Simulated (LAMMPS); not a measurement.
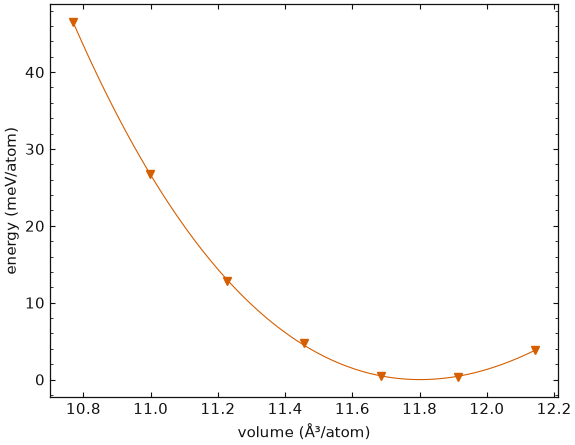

Plotted: energy against volume.

How it was computed, with LAMMPS 22 Jul 2025 update 4: interatomic potential or force field; energies at scaled volumes of the given cell, shape and fractions fixed unless a setting frees them, counted from the fit's minimum, third-order Birch-Murnaghan fit.

Question: For which of these solids was it computed?
A. Cu, P6_3/mmc (No. 194)
B. C, P6_3/mmc (No. 194)
C. Ag, Fm-3m (No. 225)

Answer: A, Cu: energy from 0.32 meV/atom to 46.53 meV/atom, V0 11.8 Å³/atom, B0 132 GPa. The others give: Ag, energy from 0 meV/atom to 351 meV/atom, V0 17.11 Å³/atom, B0 103 GPa; C, energy from 0.00 meV/atom to 31.79 meV/atom, V0 5.673 Å³/atom, B0 438 GPa.

For C, limits of the calculation: shape and atomic fractions are frozen while scaling, which makes layered, chain and framework solids too stiff.

For Cu, limits of the calculation: shape and atomic fractions are frozen while scaling, which makes layered, chain and framework solids too stiff.

Cost: 3 timed runs behind this took 0.13 to 0.65 s of wall time each, on one thread of various Arm Neoverse and Intel Xeon processors. Launch command: `lmp -in in.lammps -log none -nocite`. The hosts were shared with other jobs, which can slow a run.
